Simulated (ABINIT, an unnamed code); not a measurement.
## How the form of the self-energy moves the gap of GeS (Pnma)

Wanted: the gap of GeS (Pnma) under several approximations, with cost.

Program: ABINIT 10.8.3. Level of theory: PBE and many-body steps on it, plane waves. Results are calculated unless marked as measured.

**Experimental background.**

- Gap 1.78 eV: optical gap: neutral exciton X, direct transition at Gamma, polarized along armchair; exciton binding not added; photoluminescence and reflectance contrast; 5 K; bulk crystal (“Anisotropic Optical and Vibrational Properties of GeS”, 2021, pmc:8624986).

- Gap 1.778 eV: optical gap: free neutral exciton (X) energy extrapolated to 0 K, armchair polarized, from PL; temperature-dependent photoluminescence, O'Donnell fit; 0 K; bulk crystal (about 50 nm thick flake encapsulated in h-BN) (“Optical properties of orthorhombic germanium sulfide: Unveiling the Anisotropic Nature of Wannier Exciton”, 2023, arxiv:2305.00174).

Most raw output is cut from this account.

## Step 1: Set-up

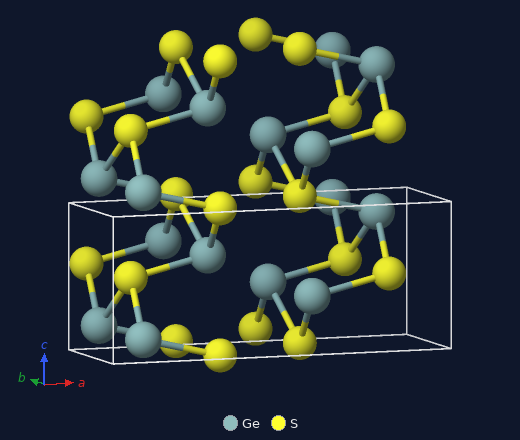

The starting structure, seen slightly off an axis (germanium teal, sulfur yellow). 1×2×2 cells are drawn. Some periodic images of atoms are drawn too.

The cell and positions come from the Crystallography Open Database and are kept as given unless a step says otherwise.

## Step 2: Empty states on the mesh, 1×4×4 mesh, 430 bands

This step: ABINIT 10.8.3; DFT, PBE, plane waves, norm-conserving pseudopotentials.

The sums over transitions need many empty states on a uniform mesh; this step solves for them.

File run.abi:

```
acell 3*1.0 Angstrom
rprim 
  10.481000000000 0.000000000000 0.000000000000
  0.000000000000 3.646000000000 0.000000000000
  0.000000000000 0.000000000000 4.299000000000
ntypat 2
znucl 32 16
natom 8
typat 1 1 1 1 2 2 2 2
xred 
  0.122100000000 0.250000000000 0.127700000000
  0.377900000000 0.750000000000 0.627700000000
  0.622100000000 0.250000000000 0.372300000000
  0.877900000000 0.750000000000 0.872300000000
  0.849500000000 0.250000000000 0.502300000000
  0.650500000000 0.750000000000 0.002300000000
  0.349500000000 0.250000000000 0.997700000000
  0.150500000000 0.750000000000 0.497700000000
pp_dirpath "pseudos"
pseudos "Ge.upf, S.upf"
ecut 56
ngkpt 1 4 4
nshiftk 1
shiftk 0 0 0
kptopt 1
chksymbreak 0
iscf -2
irdden 1
istwfk *1
nband 430
nbdbuf 38
tolwfr 1e-09
nstep 60
prtvol 0
indata_prefix "in"
outdata_prefix "out"
tmpdata_prefix "tmp"
```

On the command line:

```
> OMP_NUM_THREADS=1 mpirun -n 9 abinit run.abi > log
```

Wall time 13 min (9 MPI ranks of Arm Neoverse V1, shared host); peak memory 2.6 GiB; 2 h of CPU time.

This step gave:

| Quantity | Value |
| --- | --- |
| gap | 1.131 eV |
| k of the valence top | 0, 0, 0 |
| k of the conduction bottom | 0, 0, 0 |
| least direct gap | 1.131 eV |
| k points computed | 9 |
| lowest point of the top converged band, above the valence top | 83.2924 eV |

On this mesh the gap is 1.131 eV.

The density comes from a self-consistent run that is not shown.

## Step 3: Screening, 1×4×4 mesh, 193 bands, screening to 141.5 eV

The RPA dielectric matrix is built and inverted for each q.

This step: RPA screening on PBE, plane waves, norm-conserving pseudopotentials.

run.abi: that of step 2 with these lines changed.

```diff
@@ -26,10 +26,11 @@
 chksymbreak 0
-iscf -2
-irdden 1
 istwfk *1
-nband 430
-nbdbuf 38
-tolwfr 1e-09
-nstep 60
-prtvol 0
+occopt 1
+irdwfk 1
+optdriver 3
+nband 193
+ecuteps 5.2
+inclvkb 2
+awtr 1
+symchi 1
 indata_prefix "in"
```

On the command line:

```
> OMP_NUM_THREADS=1 mpirun -n 16 abinit run.abi > log
```

Elapsed: 5.2 min, on 16 MPI ranks; peak memory 21 GiB.

Numbers from this step:

```
ε∞ with local fields, on this mesh, along the program's q direction : 11.82
the same without local fields                                       : 13.67
plasma frequency                                                    : 30.66 eV
plane waves in the screening matrix                                 : 635
```

Local fields lower ε∞ by 14 %. On a Γ-centred mesh this coarse the value itself is usually too large, while a short band sum pulls it down.

## Step 4: G0W0, Godby-Needs plasmon pole

The self-energy is evaluated for the states that the input lists, and the levels follow from it, in one-shot runs by the linearised quasiparticle equation.

This step: G0W0 on PBE, plane waves, norm-conserving pseudopotentials.

run.abi: that of step 3 with these lines changed.

```diff
@@ -29,8 +29,15 @@
 irdwfk 1
-optdriver 3
+optdriver 4
 nband 193
+gwcalctyp 0
+ecutsigx 56
+symsigma 1
+nkptgw 1
+kptgw 
+  0.0000000000 0.0000000000 0.0000000000
+bdgw 
+  55 58
 ecuteps 5.2
-inclvkb 2
-awtr 1
-symchi 1
+irdscr 1
+ppmodel 1
 indata_prefix "in"
```

It took 18 s on 16 MPI ranks; peak memory 8.6 GiB; 4.7 min of CPU time.

This step gave:

```yaml
g0w0_gap_on_the_points_computed: 1.691 eV
starting_gap_on_the_mesh: 1.131 eV
k_of_the_valence_top: 0, 0, 0
k_of_the_conduction_bottom: 0, 0, 0
z_at_the_valence_top: 0.775
z_at_the_conduction_bottom: 0.794
least_direct_g0w0_gap_on_the_computed_points: 1.691 eV
```

The gap on the mesh goes from 1.13 eV to 1.69 eV, a correction of +0.56 eV.

## Step 5: G0W0, Hybertsen-Louie plasmon pole

run.abi: that of step 4 with these lines changed.

```diff
@@ -41,3 +41,3 @@
 irdscr 1
-ppmodel 1
+ppmodel 2
 indata_prefix "in"
```

Wall time 18 s (16 MPI ranks); peak memory 7.8 GiB.

Numbers from this step:

```
G0W0 gap on the points computed              : 1.672 eV
starting gap on the mesh                     : 1.131 eV
k of the valence top                         : 0, 0, 0
k of the conduction bottom                   : 0, 0, 0
Z at the valence top                         : 0.854
Z at the conduction bottom                   : 0.862
least direct G0W0 gap on the computed points : 1.672 eV
```

Against G0W0 in ABINIT (1×4×4 mesh, 193 bands, screening to 141.5 eV, Godby-Needs plasmon pole), the gap moves by −0.019 eV.

## Step 6: G0W0, von der Linden-Horsch plasmon pole

run.abi: that of step 5 with these lines changed.

```diff
@@ -41,3 +41,3 @@
 irdscr 1
-ppmodel 2
+ppmodel 3
 indata_prefix "in"
```

The job ended after 30 s (16 MPI ranks; peak memory 8.9 GiB).

Numbers from this step:

```
G0W0 gap on the points computed              : 1.715 eV
starting gap on the mesh                     : 1.131 eV
k of the valence top                         : 0, 0, 0
k of the conduction bottom                   : 0, 0, 0
least direct G0W0 gap on the computed points : 1.715 eV
```

Against G0W0 in ABINIT (1×4×4 mesh, 193 bands, screening to 141.5 eV, Godby-Needs plasmon pole), the gap moves by +0.024 eV.

## Step 7: One-shot Hartree-Fock

This step: one-shot Hartree-Fock on PBE, plane waves, norm-conserving pseudopotentials.

run.abi: that of step 6 with these lines changed.

```diff
@@ -30,4 +30,4 @@
 optdriver 4
-nband 193
-gwcalctyp 0
+nband 60
+gwcalctyp 5
 ecutsigx 56
@@ -39,5 +39,4 @@
   55 58
-ecuteps 5.2
-irdscr 1
-ppmodel 3
+ixc_sigma 40
+fftgw 31
 indata_prefix "in"
```

Run time: 7.1 s. Hardware: 16 MPI ranks; peak memory 5.5 GiB; 1.9 min of CPU time.

This step gave:

* quasiparticle gap on the points computed: 7.024 eV
* starting gap on the mesh: 1.131 eV
* k of the valence top: 0, 0, 0
* k of the conduction bottom: 0, 0, 0
* least direct quasiparticle gap on the computed points: 7.024 eV

Against G0W0 in ABINIT (1×4×4 mesh, 193 bands, screening to 141.5 eV, Godby-Needs plasmon pole), the gap moves by +5.333 eV.

## Step 8: The runs together

Times are wall times on 16 MPI ranks of Arm Neoverse V1, shared host, good to a factor of about two. A run's time includes the screening step that it read.

| run | mesh | bands | screening cutoff (eV) | DFT gap (eV) | gap on the mesh (eV) | direct (eV) | ε∞ used | time |
| --- | --- | --- | --- | --- | --- | --- | --- | --- |
| G0W0, Godby-Needs plasmon pole | 1×4×4 | 193 | 141.5 | 1.131 | 1.691 | 1.691 | 11.82 | 5.5 min |
| G0W0, Hybertsen-Louie plasmon pole | 1×4×4 | 193 | 141.5 | 1.131 | 1.672 | 1.672 | 11.82 | 5.5 min |
| G0W0, von der Linden-Horsch plasmon pole | 1×4×4 | 193 | 141.5 | 1.131 | 1.715 | 1.715 | 11.82 | 5.7 min |
| one-shot Hartree-Fock | 1×4×4 | - | - | 1.131 | 7.024 | 7.024 | - | 7.1 s |

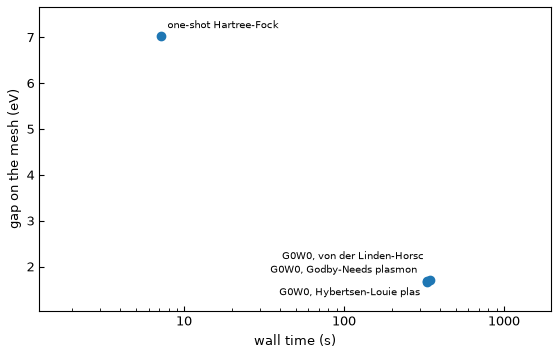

Result against wall time.

## Step 9: Summary of results

| Quantity | Value |
| --- | --- |
| G0W0, Godby-Needs plasmon pole | 1.691 eV |
| G0W0, Hybertsen-Louie plasmon pole | 1.672 eV |
| G0W0, von der Linden-Horsch plasmon pole | 1.715 eV |
| one-shot Hartree-Fock | 7.024 eV |
| known limits | not at the basis limit; no spin-orbit coupling; coarse k mesh |

What this shows: G0W0, Hybertsen-Louie plasmon pole: −0.019 eV against G0W0, Godby-Needs plasmon pole. G0W0, von der Linden-Horsch plasmon pole: +0.024 eV against G0W0, Godby-Needs plasmon pole. One-shot Hartree-Fock: +5.333 eV against G0W0, Godby-Needs plasmon pole. Bare exchange alone opens the gap to 7.02 eV; against G0W0, correlation takes back 5.33 eV. Against experiment, by G0W0, Godby-Needs plasmon pole: the direct gap of 1.69 eV lies −0.09 eV from the measured 1.78 eV (exciton, 5 K, 2021); the direct gap of 1.69 eV lies −0.09 eV from the measured 1.778 eV (exciton, 0 K, encapsulated, 2023). An exciton line or allowed optical edge lies below the quasiparticle gap by the binding energy; a forbidden edge can push the onset above it. These are gaps on the mesh, at modest bands and cutoff. The calculation has static nuclei and no excitons; a measured gap holds zero-point and thermal motion, which mostly lowers it. Bands and cutoff are finite, so the gap is not at the basis limit. The miss can reach some tenths of an eV and take either sign; the mesh is an error of its own. In the G0W0 runs levels were corrected at 1 k point alone, so a gap called «on the mesh» is the least over those, and an edge elsewhere would be missed. The 1×4×4 mesh is coarse for this cell, which bears on the long-range parts of exchange and screening. The many-body steps are scalar-relativistic: spin-orbit coupling is not in them.

[Paths, hosts, dates, memory and timing lines, banners, echoed tables and standing remarks are left out of the program output.]

[Logs are printed without paths, hosts, clocks, repeated set-up lines and the standing remarks that a program may print on its own settings, such as how far it seeks lower states.]

[Runs of the session that timed out or met a known fault of the program may be left out.]

[Hosts, paths, dates, database ids (printed as entryN), source tags and the programs' standing remarks are cut or masked in the printed files.]

[G0W0 gaps are taken among the corrected bands and points alone; a level outside them can change the order at an edge.]

[Where the unnamed code stands beside ABINIT at settings called matched, ABINIT's density can come from a denser mesh and the files from another edition; pairs whose starting gaps differed by over 0.03 eV were left out, so agreement reads better than it is.]
